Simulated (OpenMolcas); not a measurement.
# Ti³⁺: multiconfigurational calculation

System: Ti³⁺, among 8 point charges of −1.5 e at 1.87 Å, cube (Oh), whose field is part of the energies.
Method: state-averaged CASSCF, active space 1 electron in the shell 3d, basis ANO-RCC-VDZP, DKH2 scalar Hamiltonian, spin-orbit coupling by RASSI with atomic mean-field integrals (OpenMolcas).

## The input
```
&GATEWAY
Coord
1

Ti 0.0 0.0 0.0
Basis=ANO-RCC-VDZP
Group=XYZ
NoMove
AngMom=0.0 0.0 0.0
AMFI
XField
4 Angstrom 0
1.079645 1.079645 1.079645 -1.500000
1.079645 1.079645 -1.079645 -1.500000
1.079645 -1.079645 1.079645 -1.500000
1.079645 -1.079645 -1.079645 -1.500000
&SEWARD
&RASSCF
FileOrb=start.orb
Symmetry=1
Spin=2
nActEl=1 0 0
Inactive=3 6
Ras2=5 0
CIRoot=5 5 1
SDav=5
CIMx=300
Iter=120 100
PrWF=0.3
OrbListing=Nothing
MaxOrb=0
>>> COPY $Project.JobIph JOB001
&RASSI
NrOfJobIphs=1 5
1 2 3 4 5
IphNames
JOB001
EJob
SpinOrbit
DIPRint=1.0
SOCoupling=1000.0
Subsets=2
Property=9
'ANGMOM' 1 'ANGMOM' 2 'ANGMOM' 3 'MLTPL  1' 1 'MLTPL  1' 2 'MLTPL  1' 3
'AMFI' 1 'AMFI' 2 'AMFI' 3
SOProperty=3
'ANGMOM' 1 'ANGMOM' 2 'ANGMOM' 3
```

The file start.orb holds starting orbitals from an earlier step. A driver script formed the levels outside the program, from RASSI's spin-orbit matrix and the active-space energies, averaged over the components of each term or state.

Command:
```bash
OMP_NUM_THREADS=1 MOLCAS_MEM=1689 MOLCAS_PROJECT=a pymolcas a.inp > a.log  # once for each step of the input, in one work folder
```

## Log (extracts)
```
--- SEWARD ---
Basis set label: TI.ANO-RCC...5S4P2D1F.

      Electronic valence basis set:
      ------------------
      Associated Effective Charge  22.000000 au
      Associated Actual Charge     22.000000 au
      Nuclear Model: Point charge

      Shell  nPrim  nBasis  Cartesian Spherical Contaminant
         s      21       5        X
         p      15       4        X
         d      10       2                 X
         f       6       1                 X
                  Relativistic Douglas-Kroll-Hess integrals:
                    - DKH order of Hamiltonian: 2
                    - DKH order of Properties : 0
                  Atomic mean-field integrals
--- RASSCF ---
Wave function specifications:
      -----------------------------

      Number of closed shell electrons          18
      Number of electrons in active shells       1
      Max number of holes in RAS1 space          0
      Max nr of electrons in RAS3 space          0
      Number of inactive orbitals                9
      Number of active orbitals                  5
      Number of secondary orbitals              20
      Spin quantum number                      0.5
      State symmetry                             1
Orbital specifications:
      -----------------------

      Symmetry species                           1   2
                                                ag  au
      Frozen orbitals                            0   0
      Inactive orbitals                          3   6
      Active orbitals                            5   0
      RAS1 orbitals                              0   0
      RAS2 orbitals                              5   0
      RAS3 orbitals                              0   0
      Secondary orbitals                         7  13
      Deleted orbitals                           0   0
      Number of basis functions                 15  19
      Number of CSFs                             5
      Number of root(s) required                 5
      Iter CI   SX   CI       RASSCF       Energy    max ROT     max BLB   max BLB  Level Ln srch  Step   QN
          iter iter root      energy       change     param      element    value   shift minimum  type update
 Nr of preliminary CI iterations:   1
        1   1    6    0  -861.20403140    0.00E+00  -1.62E-01*   4  10 2 -2.37E-01*  0.55   0.00    SX    NO
        2   1    5    0  -861.26880469   -6.48E-02* -3.94E-02    6  12 2  3.16E-02*  0.65   0.00    SX    NO
        3   1    4    0  -861.27131789   -2.51E-03*  1.64E-02    5  11 2  1.06E-02*  0.66   0.00    SX    NO
        4   1    4    0  -861.27170971   -3.92E-04* -6.54E-03    6  12 2  4.28E-03*  0.66   0.00    SX    NO
        5   1    4    0  -861.27177523   -6.55E-05* -4.53E-03    6  12 2  1.71E-03*  0.66   1.70    LS   YES
        6   1    4    0  -861.27178874   -1.35E-05*  7.14E-04    6   9 2 -4.52E-04*  0.66   1.02    QN   YES
        7   1    4    0  -861.27178920   -4.54E-07* -4.74E-04    6   9 2 -1.79E-04*  0.66   1.66    LS   YES
        8   1    4    0  -861.27178928   -8.60E-08* -6.89E-05    3  10 1 -4.15E-05   0.66   1.00    QN   YES
        9   1    3    0  -861.27178929   -3.42E-09   9.34E-06    3   9 1  9.81E-06   0.66   1.14    QN   YES
      Convergence after  9 iterations
       10   1    3    0  -861.27178929   -1.62E-10   9.34E-06    6   9 2  1.89E-06   0.66   1.14    QN   YES
      Natural orbitals and occupation numbers for root  1
      sym 1:   0.000000   0.000000   1.000000  -0.000000  -0.000000
      Natural orbitals and occupation numbers for root  2
      sym 1:   0.000000   0.000000   0.000000   1.000000   0.000000
      Natural orbitals and occupation numbers for root  3
      sym 1:   0.000000   0.000000   0.000000   1.000000   0.000000
::    RASSCF root number  1 Total energy:   -861.29270199
::    RASSCF root number  2 Total energy:   -861.29270199
::    RASSCF root number  3 Total energy:   -861.25784749
::    RASSCF root number  4 Total energy:   -861.25784749
::    RASSCF root number  5 Total energy:   -861.25784749
--- RASSI ---
SPIN-FREE ENERGIES:
  (Shifted by EMIN (a.u.) =       -861.2927019890)

 SF State       Relative EMIN(au)   Rel lowest level(eV)    D:o, cm**(-1)      L_eff

     1             0.0000000000        0.0000000000              0.0000         2.0
     2             0.0000000000        0.0000000000              0.0000         2.0
     3             0.0348545017        0.9484393092           7649.6789         2.0
     4             0.0348545017        0.9484393092           7649.6789         2.0
     5             0.0348545017        0.9484393092           7649.6789         2.0
     Dipole printing threshold changed to   1.00000000E+00
Eigenvalues of complex Hamiltonian:
   -----------------------------------
  (Shifted by EMIN (a.u.) =       -861.2927019890)

 SO State       Relative EMIN(au)   Rel lowest level(eV)    D:o, cm**(-1)     J-value

     1            -0.0000189812        0.0000000000              0.0000         1.2
     2            -0.0000189812        0.0000000000              0.0000         1.2
     3            -0.0000189812        0.0000000000              0.0000         2.1
     4            -0.0000189812        0.0000000000              0.0000         2.1
     5             0.0345225296        0.9399223930           7580.9854         1.1
     6             0.0345225296        0.9399223930           7580.9854         1.1
     7             0.0345225296        0.9399223930           7580.9854         1.9
     8             0.0345225296        0.9399223930           7580.9854         1.9
     9             0.0355564083        0.9680556642           7807.8955         2.0
    10             0.0355564083        0.9680556642           7807.8955         2.0
Weights of the five most important spin-orbit-free states for each spin-orbit state.

 SO State  Total energy (au)           Spin-free states, spin, and weights
 -------------------------------------------------------------------------------------------------------
    1        -0.000019       2 0.5  0.9988    1 0.5  0.0006    5 0.5  0.0004    4 0.5  0.0001    3 0.5  0.0001
    2        -0.000019       2 0.5  0.9988    1 0.5  0.0006    5 0.5  0.0004    4 0.5  0.0001    3 0.5  0.0001
    3        -0.000019       1 0.5  0.9988    2 0.5  0.0006    3 0.5  0.0003    4 0.5  0.0002    5 0.5  0.0000
    4        -0.000019       1 0.5  0.9988    2 0.5  0.0006    3 0.5  0.0003    4 0.5  0.0002    5 0.5  0.0000
    5         0.034523       5 0.5  0.6663    4 0.5  0.1670    3 0.5  0.1662    2 0.5  0.0005    1 0.5  0.0000
    6         0.034523       5 0.5  0.6663    4 0.5  0.1670    3 0.5  0.1662    2 0.5  0.0005    1 0.5  0.0000
    7         0.034523       3 0.5  0.5001    4 0.5  0.4993    1 0.5  0.0005    2 0.5  0.0000    5 0.5  0.0000
    8         0.034523       3 0.5  0.5001    4 0.5  0.4993    1 0.5  0.0005    2 0.5  0.0000    5 0.5  0.0000
    9         0.035556       5 0.5  0.3333    3 0.5  0.3333    4 0.5  0.3333    2 0.5  0.0000    1 0.5  0.0000
   10         0.035556       5 0.5  0.3333    3 0.5  0.3333    4 0.5  0.3333    2 0.5  0.0000    1 0.5  0.0000
 -------------------------------------------------------------------------------------------------------
```

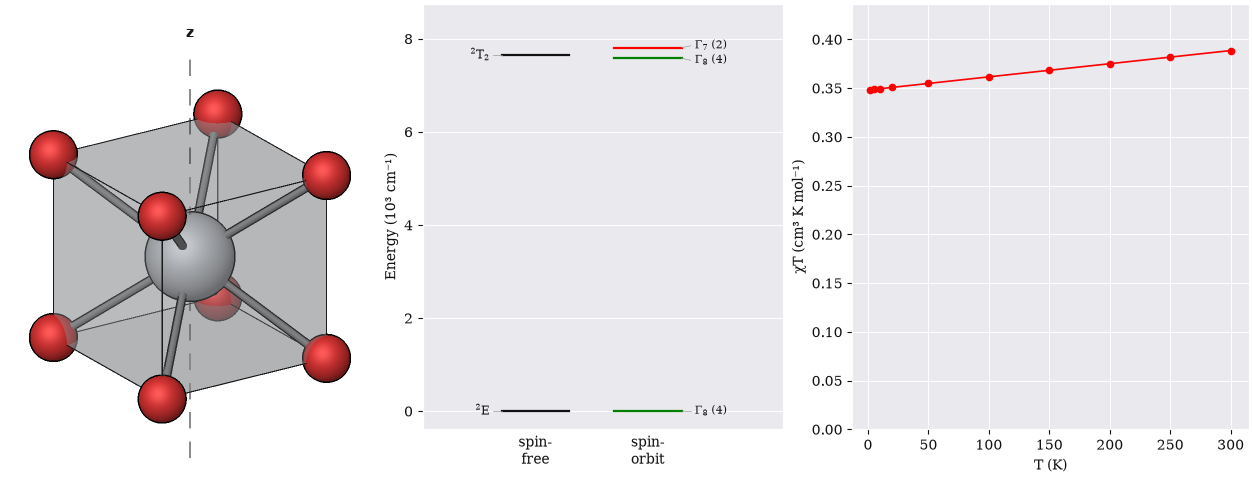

**Figure 1.** Ti³⁺ (3d) among 8 point charges of −1.5 e at 1.87 Å, arranged as: cube (Oh), with its levels and susceptibility. Labels give the representation in O, Td, D4 or D3 as the site allows (double group for half-integer spin) where it could be assigned and, in brackets, the degeneracy; spin-free states, where drawn, share the zero of the spin-orbit levels. Powder susceptibility by Van Vleck's formula. The ground level is Γ₈, 4-fold degenerate, 100 % from states of spin multiplicity 2. The next level lies at 7,580 cm⁻¹ (Γ₈). The lowest spin-free state is ²E, from the free-ion D term; of the same spin there follows at 7,650 cm⁻¹ (²T₂) above it. A ligand-field fit to the spin-free states gives |10Dq| = 7,650 cm⁻¹. χT is 0.348 cm³ K mol⁻¹ at 2 K and 0.389 at 300 K, an effective moment of 1.76 μB.

## Key numbers

- outcome: converged
- energy of the lowest spin-free term: −861.29270 hartree
- energy of the lowest spin-orbit level: −861.29272 hartree
- largest spread among components of a term: 0.0 cm⁻¹
- hardware: 1 thread of Arm Neoverse V2, 24 GiB of memory available, shared host
- wall time: 1.4 s

## Notes

Caveats: orbital doublet at a regular site, Jahn-Teller distortion not allowed for; point charges lack covalency, field too small at true ligand charges.
